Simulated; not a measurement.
# The (001) face of As (6-atom slab): surface electronic structure

Aim: the bands that angle-resolved photoemission would see on the (001) face of As (6-atom slab), and the vacuum level.

Program: an electronic-structure code. Level of theory: DFT, PBE, plane-wave PAW, default files, scalar-relativistic. Results are calculated unless marked as measured.

The database entry behind the starting cell differs from later determinations by our own check (old inner coordinate), so it need not match the best structure at ambient conditions.

### 1. Starting point

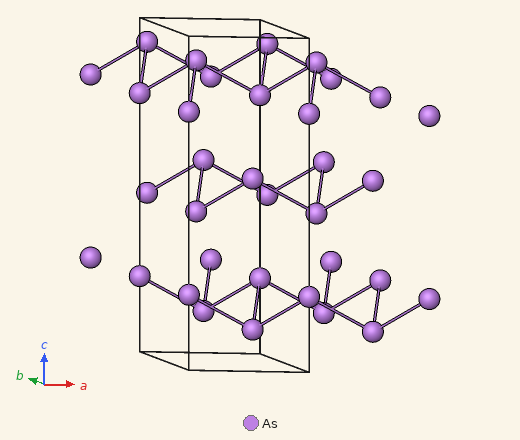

The cell as given, slightly off an axis (arsenic purple). 2×2×1 cells are drawn. This picture shows the conventional cell, with its axes. Bonds to atoms that aren't drawn are left out. Some periodic images of atoms are drawn too.

Structure file:

```cif
data_structure
_symmetry_space_group_name_H-M 'R-3m:H'
_symmetry_Int_Tables_number 166
_cell_length_a 3.7616
_cell_length_b 3.7616
_cell_length_c 10.5422
_cell_angle_alpha 90.000
_cell_angle_beta 90.000
_cell_angle_gamma 120.000
_cell_volume 129.18
loop_
_atom_site_label
_atom_site_type_symbol
_atom_site_symmetry_multiplicity
_atom_site_Wyckoff_symbol
_atom_site_fract_x
_atom_site_fract_y
_atom_site_fract_z
_atom_site_occupancy
As1 As 6 c 0.00000 0.00000 0.22600 1
```

### 2. The crystal that the slab is cut from

The crystal itself, as given and without relaxation, is the reference for what the surface changes.

File input.yaml:

```yaml
crystal:
  lattice:
    - [1.8807968987, 1.0858785957, 3.5140619945]
    - [-1.8807968987, 1.0858785957, 3.5140619945]
    - [0.0, -2.1717571915, 3.5140619945]
  atoms:
    - { symbol: As, position: [0.226, 0.226, 0.226] }
    - { symbol: As, position: [0.774, 0.774, 0.774] }
kpoints:
  mp_grid: { grid: [12, 12, 12] }
scf:
  occupations: { method: fermi_dirac, width: 0.05 }
  n_extra_bands: 12
hamiltonian:
  xc: pbe
  pseudopotentials: { kind: paw }
output:
  forces: true
  stress: true
  efg: { contact_densities: true }
  dos:
    projected: true
    de: 0.05
    e_range: [-30, 12]
    nscf_kmesh: { grid: [18, 18, 18] }
```

Launch:

```console
$ dft run input.yaml --threads 4 --pin off --max-ram 8192MiB --backend cpu --events-out ev --progress --plain --runs-dir out
```

Numbers of over 12 decimals in the logs are rounded to 6 here.

What it wrote:

```text
scf.n_extra_bands = 12 over 15 filled bands (N_el = 30.0): the run solves 27 bands
Engine: dft, x86_64-unknown-linux-gnu
Pseudopotentials: kind: paw
Pseudopotential: As, paw, valence charge 15, recommended cutoff 420 eV (normal), As.paw
Functional definition: PBE
  parameter kappa = 0.804
  parameter beta = 0.066725
  exchange = pbe_x(kappa = kappa, mu = beta*pi^2/3)
  correlation = pbe_c(beta = beta)
Crystal: 2 atoms, lattice volume = 43.061 Å³
Basis set: ecut = 420 eV, 845 PW (Γ), exchange–correlation on 60×60×60 points (8 copies of the dense FFT grid, shifted against one another)
Bands: 27, of which v1, the nominal top of the filled ones, is band 15 counted from 1 (14 counted from 0)
Symmetry: 12 space group operations
Space group: R-3m (ITA 166), of the structure as read, at distance tolerance 3.5e-5 Å
k-points: 189 of 1728
Non-local potential: As, projectors of the file, l = 0: 2, l = 1: 2, l = 2: 3, l = 3: 1
PAW form: soft (Blöchl's): semilocal exchange-correlation on the pseudo side does not see the compensation charge
PAW one-centre angular grid: As, 590 points (default); XC on 64 Gauss nodes
Initial density: superposition of atomic densities (neutral atoms: chi_scale 0, normalization atom), corrected by the library's trained network
Initial wavefunctions: pseudopotential atomic-orbital guess
Functional: x = pbe(κ = 0.804, μ = 0.219515), c = pbe(β = 0.066725)
SCF iter   1: F=—  HF=-9712.248642 eV  |F-HF|=—  |Δ(HF+E_count)|=         —  Δρ=1.55e-3  dr2=9.72e-4  ethr=1.77e-3  ⟨swp⟩=5.6  Hψ=23301  notcnv=0  defer=232
preconditioner: auto → Kerker (q_TF=auto, 2.569 Å⁻¹)  [metal: Δε(μ)=0.017 eV  Ē_g=16.886 eV  σ=0.050 eV  W_gap=0.09  n_scr=14 (ndim 8)  ℏωp=17.9 eV  f_vac=0.007  D(μ)=0.20/eV (n_scr^D=0)]
SCF iter   2: F=—  HF=-9712.248608 eV  |F-HF|=—  |Δ(HF+E_count)|=   3.37e-5  Δρ=9.22e-4  dr2=3.15e-4  ethr=3.24e-6  ⟨swp⟩=2.7  Hψ=9649  notcnv=0  defer=628
SCF iter   3: F=—  HF=-9712.248711 eV  |F-HF|=—  |Δ(HF+E_count)|=   1.03e-4  Δρ=3.43e-4  dr2=5.86e-5  ethr=1.05e-6  ⟨swp⟩=2.0  Hψ=6807  notcnv=0  defer=628
SCF iter   4: F=—  HF=-9712.248714 eV  |F-HF|=—  |Δ(HF+E_count)|=   3.06e-6  Δρ=1.22e-4  dr2=7.83e-6  ethr=1.95e-7  ⟨swp⟩=3.0  Hψ=6838  notcnv=0  defer=628
SCF iter   5: F=—  HF=-9712.248712 eV  |F-HF|=—  |Δ(HF+E_count)|=   2.00e-6  Δρ=4.31e-5  dr2=9.51e-7  ethr=2.61e-8  ⟨swp⟩=2.0  Hψ=6808  notcnv=0  defer=628
SCF iter   6: F=—  HF=-9712.248712 eV  |F-HF|=—  |Δ(HF+E_count)|=   5.39e-7  Δρ=1.67e-5  dr2=1.52e-7  ethr=3.17e-9  ⟨swp⟩=2.0  Hψ=6808  notcnv=0  defer=628
SCF iter   7: F=-9712.248712 eV  HF=-9712.248712 eV  |F-HF|=1.25e-8  |Δ(HF+E_count)|=   4.02e-8  Δρ=4.96e-6  dr2=1.42e-8  ethr=3.33e-10  ⟨swp⟩=8.5  Hψ=22931  notcnv=0
SCF 1 converged in 7 iterations: F = -9712.248712 eV  dr2 = 1.42e-8
  greatest PAW one-centre occupation: 0.999 electrons in one spin orbital (limit 2), on the As atom at site 1 (counted from 0), in its partial waves of l = 2
NSCF: frozen V_eff on 580 k-points
SCF converged after 7 iterations
Free energy (F): -9712.248712 eV
Harris-Foulkes:  -9712.248712 eV  (|F-HF|=1.25e-8)
Internal energy: -9712.247080 eV  (E = F + TS)
E sigma→0 (E₀):  -9712.247896 eV
Entropy (-TS):   -0.001632 eV (-0.816 meV/atom)
Fermi energy:    10.789329 eV
--- Per-component energies (eV) ---
  E_band       = -466.916239
  E_kinetic    = 205.498105
  E_local      = -3345.810036  (includes V_loc(G=0)·N_el)
  E_nonlocal   = -1341.410268
  E_hartree    = 1853.774069
  E_xc         = -158.771079
  E_vxc        = -158.836502  (∫ρ·V_xc dr)
  E_paw        = -3669.120453  (= ΣΔE_a)
  E_vpaw       = 466.090432  (= ΣTr[D̂ρ^β])
  E_aug_tail   = 0.000016  (compensation charges beyond the density's cutoff)
  E_ewald      = -3256.407433
  E_smearing   = -0.001632  (= −TS)
  E_closure    = 0.000000  (closes the sum)
  Σ components = -9712.248712   (vs F -9712.248712, Δ=0.00e0)
--- Forces (eV/Å), atoms counted from 1 ---
  atom   1  As     0.00000000    -0.00000000     0.43349567
  atom   2  As    -0.00000000     0.00000000    -0.43349567
  max |Σ_I F_I| component: 2.31e-18 eV/Å
--- Stress (GPa, compression-positive) ---
        3.981547      -0.000000      -0.000000
       -0.000000       3.981547       0.000000
       -0.000000       0.000000       3.328845
  P = ⅓ Tr σ = 3.7640 GPa (37.640 kbar)
--- PAW observables at the nuclei: V_zz in 10²¹ V/m², potentials from the cell's mean, atoms counted from 1 ---
  atom   1  As V_zz =    -5.750527   η = 0.0000   by run symmetry: allowed
            electrostatic potential = -4515.468036 V   contact ρ = 235522.720528 e/Å³
  atom   2  As V_zz =    -5.750527   η = 0.0000   by run symmetry: allowed
            electrostatic potential = -4515.468036 V   contact ρ = 235522.720528 e/Å³
--- Band table (eV; the first three rows and the last of 189) ---
  k-point 0: bands = [... 11 lower, 4.9481, 8.2768, 8.7147, 8.7147, 12.3599, 13.6569, 13.6569, 17.6761, ... 8 higher]
  k-point 1: bands = [... 11 lower, 4.6172, 8.3096, 8.6412, 8.6635, 12.5664, 13.4658, 13.5993, 17.0170, ... 8 higher]
  k-point 2: bands = [... 11 lower, 3.7639, 8.1368, 8.4573, 8.8864, 12.5192, 13.2170, 13.3599, 16.4591, ... 8 higher]
  k-point 188: bands = [... 11 lower, 0.7953, 8.9638, 8.9638, 10.1297, 11.5414, 11.5414, 12.6166, 18.7924, ... 8 higher]
```

It took 4.5 s on 4 threads of INTEL XEON PLATINUM 8581C at 2.10GHz (Emerald Rapids), shared host; peak memory 0.63 GiB.

In the SCF lines HF is the Harris–Foulkes energy and dr2 the Hartree energy of the density residual, in eV; the loop may stop once dr2 is under the threshold and the program's other checks hold. Hψ counts applications of the Hamiltonian.

This step gave:

| Quantity | Value |
| --- | --- |
| free energy | -9712.2487 eV |
| energy at zero smearing | -9712.2479 eV |
| smearing term TS | 0.001632 eV |
| Fermi energy | 10.79 eV |
| symmetry operations | 12 |
| pressure | 3.764 GPa |
| zero of energy | Fermi level |
| share of occupied states in no projected shell | 0.0073 of the occupied states in the window |
| DOS at the Fermi level | 0.1582 states/eV/cell |

The spectra weight each projected shell by its atomic cross section (Dirac–Hartree–Slater) and angular factor, for linear light with the analyser at 10° from the polarisation. Broadening, on top of any smearing of the DOS itself: a Gaussian of 0.15 eV and a Lorentzian of 0.05 eV plus 0.03 times the binding energy (full widths), Fermi edge at 77 K. Curves are cut 10 eV under the photon energy, above any shell that the free atom's threshold puts out of reach, or at the lower edge of the window: 11.2 eV at 21.2 eV, 16.6 eV at 40.8 eV, 16.6 eV at 60 eV, 16.6 eV at 1486.7 eV and 16.6 eV at 8047.8 eV. Dipole terms alone, which is rough above 3 keV; no background, satellites or final-state effects.

How the area divides among the shells (%):

```csv
shell,21.2 eV,40.8 eV,60 eV,1486.7 eV,8047.8 eV
As 4s,0.1,38.2,81.3,53.1,80.8
As 4p,99.9,61.8,18.7,46.9,19.2
```

Cross sections used, in Mb an electron:

```csv
shell,21.2 eV,40.8 eV,60 eV,1486.7 eV,8047.8 eV
As 4s,0.0061,0.082,0.085,9.1e-4,2.7e-5
As 4p,1.3,0.10,0.033,5.2e-4,5.3e-6
```

The DOS rests on a finite mesh, so a small value at the Fermi level is uncertain. At the Fermi level the DOS is 0.16 states/eV a cell, and on the broadened curves As 4p holds 75 % of the total there.

### 3. Relaxation

System of this step: As. The cell holds 6 atoms: 6 As. Its edges and angles: a = 3.762 Å, b = 3.762 Å, c = 24.279 Å, α = 90.0°, β = 90.0°, γ = 120.0°. It derives from As. How the cell was made: stoichiometric; both faces alike. Regions: L1, 1 atom (1 As); L2, 1 atom (1 As); L3, 1 atom (1 As); mid, 1 atom (1 As); rest, 2 atoms (2 As). Vacuum lies along c.

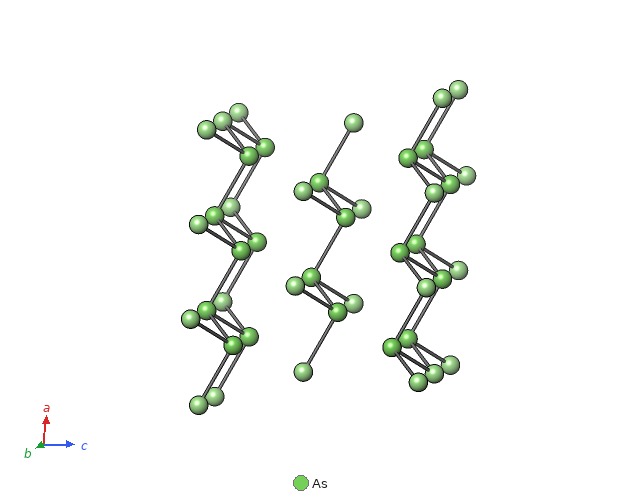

The cell of this step (arsenic green). 2×1×1 cells are drawn. Some periodic images of atoms are drawn too.

Levels and vacuum steps follow bond lengths, so the atoms are relaxed first. 2 atoms are held to stand for the bulk.

File input.yaml:

```yaml
crystal:
  lattice:
    - [3.7615937974, 0.0, 0.0]
    - [-1.8807968987, 3.2576357872, 0.0]
    - [0.0, 0.0, 24.279130059]
  atoms:
    - { symbol: As, position: [0.666666667, 0.333333333, 0.670498903] }
    - { symbol: As, position: [0.0, 0.0, 0.618972918] }
    - { symbol: As, position: [0.333333333, 0.666666667, 0.525762992] }
    - { symbol: As, position: [0.666666667, 0.333333333, 0.474237008] }
    - { symbol: As, position: [0.0, 0.0, 0.381027082] }
    - { symbol: As, position: [0.333333333, 0.666666667, 0.329501097] }
kpoints:
  mp_grid: { grid: [12, 12, 1] }
scf:
  occupations: { method: fermi_dirac, width: 0.05 }
  n_extra_bands: 8
hamiltonian:
  xc: pbe
  pseudopotentials: { kind: paw }
output:
  forces: true
  write_potential: true
  volumetric_format: []
relax:
  f_tol: 0.03
  max_steps: 45
  constraints: [{ sites: [2, 3] }]
```

What it wrote:

```text
[...]
Crystal: 6 atoms, lattice volume = 297.514 Å³
Basis set: ecut = 420 eV, 5841 PW (Γ), exchange–correlation on 54×54×360 points (8 copies of the dense FFT grid, shifted against one another)
Bands: 53, of which v1, the nominal top of the filled ones, is band 45 counted from 1 (44 counted from 0)
Symmetry: 12 space group operations
[...]
k-points: 19 of 144
[...]
SCF iter   1: F=—  HF=-29136.640025 eV  |F-HF|=—  |Δ(HF+E_count)|=         —  Δρ=1.31e-3  dr2=9.84e-3  ethr=1.77e-3  ⟨swp⟩=8.7  Hψ=4034  notcnv=0  defer=1
[...]
SCF iter   6: F=-29136.638294 eV  HF=-29136.638295 eV  |F-HF|=7.10e-7  |Δ(HF+E_count)|=   3.59e-7  Δρ=7.99e-6  dr2=8.97e-7  ethr=1.26e-8  ⟨swp⟩=8.5  Hψ=7190  notcnv=0
SCF 1 converged in 6 iterations: F = -29136.638294 eV  dr2 = 8.97e-7
[...]
relax step   1: F+E_penalty+E_count = -29136.63829433 eV  Δ(F+E_penalty+E_count) = +0.000e0 eV  max|allowed force component| = 7.430e-1 eV/Å  Δτ_max = 0.0000 Å  (6 SCF iters, dr2 threshold 2.25e-5 eV, accepted)
[...]
iter 1 solved again at ethr=6.94e-5 eV; its pass at ethr=3.10e-3 eV (dr2=6.25e-2 eV) is discarded
[...]
SCF iter   6: F=-29136.677884 eV  HF=-29136.677884 eV  |F-HF|=4.09e-8  |Δ(HF+E_count)|=   2.93e-6  Δρ=1.25e-5  dr2=5.71e-7  ethr=2.17e-8  ⟨swp⟩=10.9  Hψ=8876  notcnv=0
SCF 2 converged in 6 iterations: F = -29136.677884 eV  dr2 = 5.71e-7
relax step   2: F+E_penalty+E_count = -29136.67788373 eV  Δ(F+E_penalty+E_count) = -3.959e-2 eV  max|allowed force component| = 5.386e-1 eV/Å  Δτ_max = 0.1934 Å  (6 SCF iters, dr2 threshold 3.45e-5 eV, accepted)
SCF iter   1: F=—  HF=-29136.707724 eV  |F-HF|=—  |Δ(HF+E_count)|=         —  Δρ=2.67e-3  dr2=1.34e-2  ethr=1.46e-4  ⟨swp⟩=4.8  Hψ=2142  notcnv=0  defer=21
[...]
SCF iter   5: F=-29136.706301 eV  HF=-29136.706301 eV  |F-HF|=3.18e-7  |Δ(HF+E_count)|=   1.47e-5  Δρ=1.81e-5  dr2=1.74e-6  ethr=2.01e-8  ⟨swp⟩=9.2  Hψ=7840  notcnv=0
SCF 3 converged in 5 iterations: F = -29136.706301 eV  dr2 = 1.74e-6
relax step   3: F+E_penalty+E_count = -29136.70630117 eV  Δ(F+E_penalty+E_count) = -2.842e-2 eV  max|allowed force component| = 5.369e-2 eV/Å  Δτ_max = 0.0874 Å  (5 SCF iters, dr2 threshold 1.81e-5 eV, accepted)
SCF iter   1: F=—  HF=-29136.706643 eV  |F-HF|=—  |Δ(HF+E_count)|=         —  Δρ=1.24e-4  dr2=4.96e-5  ethr=2.35e-7  ⟨swp⟩=3.2  Hψ=2305  notcnv=0  defer=22
[...]
SCF iter   5: F=-29136.706583 eV  HF=-29136.706583 eV  |F-HF|=1.66e-8  |Δ(HF+E_count)|=   3.60e-8  Δρ=1.42e-6  dr2=2.63e-8  ethr=1.11e-10  ⟨swp⟩=9.2  Hψ=6112  notcnv=0
SCF 4 converged in 5 iterations: F = -29136.706583 eV  dr2 = 2.63e-8
relax step   4: F+E_penalty+E_count = -29136.70658296 eV  Δ(F+E_penalty+E_count) = -2.818e-4 eV  max|allowed force component| = 1.587e-3 eV/Å  Δτ_max = 0.0031 Å  (5 SCF iters, accepted)
NSCF: frozen V_eff on 19 k-points
the band table was solved once a step of the walk had ended and its energy, with any forces and stress, was formed, with the checks that follow a solve (4473 applications of the Hamiltonian). They found nothing against the state; the energy, forces and stress were not computed again (output.eigenvalues in the input reference)
SCF converged after 5 iterations
Free energy (F): -29136.706583 eV
[...]
Internal energy: -29136.696662 eV  (E = F + TS)
E sigma→0 (E₀):  -29136.701622 eV
Entropy (-TS):   -0.009921 eV (-1.654 meV/atom)
Fermi energy:    2.289056 eV
[...]
--- Forces (eV/Å), atoms counted from 1 ---
  atom   1  As     0.00000000     0.00000000     0.00158658
  atom   2  As     0.00000000    -0.00000000    -0.00114683
  atom   3  As     0.00000000     0.00000000     0.55195065
  atom   4  As     0.00000000    -0.00000000    -0.55195065
  atom   5  As    -0.00000000     0.00000000     0.00114683
  atom   6  As     0.00000000    -0.00000000    -0.00158658
  max |Σ_I F_I| component: 2.95e-17 eV/Å
--- Band table (eV; the first three rows and the last of 19) ---
  k-point 0: bands = [... 41 lower, 0.6777, 0.6777, 0.9941, 1.9862, 2.0242, 3.5316, 3.5316, 3.6983, ... 4 higher]
  k-point 1: bands = [... 41 lower, 0.4804, 0.5571, 1.4749, 2.4038, 2.6371, 3.2385, 3.6118, 3.7249, ... 4 higher]
  k-point 2: bands = [... 41 lower, 0.2397, 0.3740, 1.2819, 1.9041, 2.8191, 3.6970, 4.0010, 4.1059, ... 4 higher]
  k-point 18: bands = [... 41 lower, -1.2269, -0.4343, -0.3467, -0.3467, 3.5489, 3.5489, 3.7932, 5.2441, ... 4 higher]
--- Relaxed structure (4 steps of the walk, 4 accepted, 0 SCFs on fresh bases) ---
  F+E_penalty+E_count = -29136.70658296 eV   max|allowed force component| = 1.587e-3 eV/Å
  atoms:
    - { symbol: As, position: [0.666667, 0.333333, 0.679919] }
    - { symbol: As, position: [0, 0, 0.625379] }
    - { symbol: As, position: [0.333333, 0.666667, 0.525763] }
    - { symbol: As, position: [0.666667, 0.333333, 0.474237] }
    - { symbol: As, position: [0, 0, 0.374621] }
    - { symbol: As, position: [0.333333, 0.666667, 0.320081] }
```

Elapsed: 7.6 s, on 4 threads; peak memory 0.86 GiB; 29 s of CPU time.

Relaxation path:

| step | energy less that of the first step (eV) | largest force component (eV/Å) |
| --- | --- | --- |
| 1 | 0.0000 | 0.7430 |
| 2 | -0.0396 | 0.5386 |
| 3 | -0.0680 | 0.0537 |
| 4 | -0.0683 | 0.0016 |

Forces are held to the 12 operations that the run works with; a distortion that breaks them can't arise in this run.

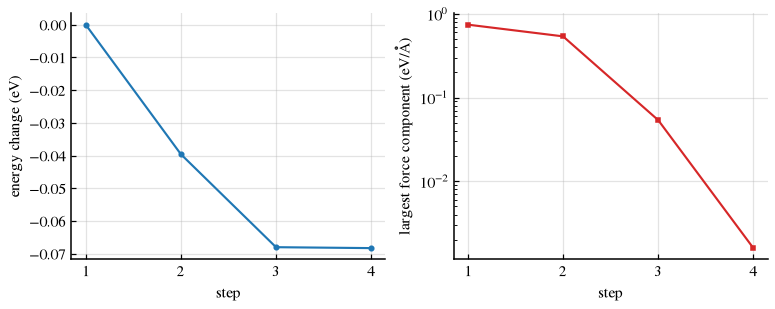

Energy and largest force along the relaxation.

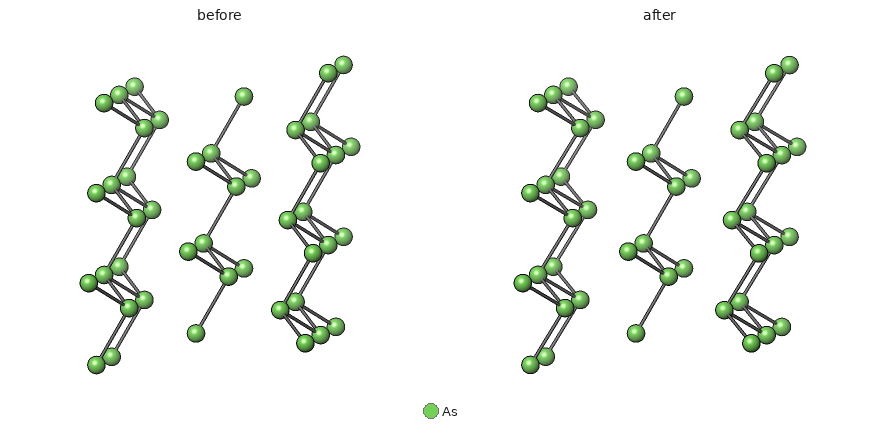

The structure before and after the relaxation, drawn at the same scale.

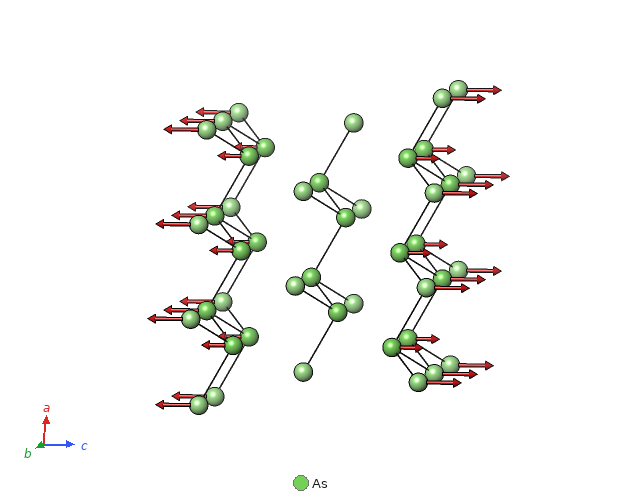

Displacements in the relaxation, exaggerated; the longest in the cell stands for 0.23 Å. 2×1×1 cells are drawn. Some periodic images of atoms are drawn too.

The atoms that moved most (Å):

```csv
atom,dx,dy,dz,length
As6,0.000,0.000,-0.229,0.229
As1,0.000,0.000,0.229,0.229
As5,0.000,0.000,-0.156,0.156
As2,0.000,0.000,0.156,0.156
```

Final coordinates:

```xyz
6
Lattice="3.7616 0.0000 0.0000 -1.8808 3.2576 0.0000 0.0000 0.0000 24.2791" Properties=species:S:1:pos:R:3
As    1.8808    1.0859   16.5078
As    0.0000    0.0000   15.1837
As    0.0000    2.1718   12.7651
As    1.8808    1.0859   11.5141
As    0.0000    0.0000    9.0955
As    0.0000    2.1718    7.7713
```

Numbers from this step:

| Property | Result |
| --- | --- |
| free energy | -29136.7066 eV |
| energy at zero smearing | -29136.7016 eV |
| smearing term TS | 0.009921 eV |
| Fermi energy | 2.289 eV |
| work function, upper face | 4.295 eV |
| work function, lower face | 4.295 eV |

The relaxation ends 11 meV an atom lower, with a largest force component of 0.0016 eV/Å on the free atoms.

(Part 1 of 2 ends here.)

[Logs are printed without paths, hosts, clocks, repeated set-up lines and the standing remarks that a program may print on its own settings, such as how far it seeks lower states.]

[Hosts, paths, dates, database ids (printed as entryN), source tags and the programs' standing remarks are cut or masked in the printed files.]

[Maps of the electrostatic potential energy from the program leave out the sawtooth potential of an applied field or a dipole correction, so their vacuum need not be flat; work functions include it.]
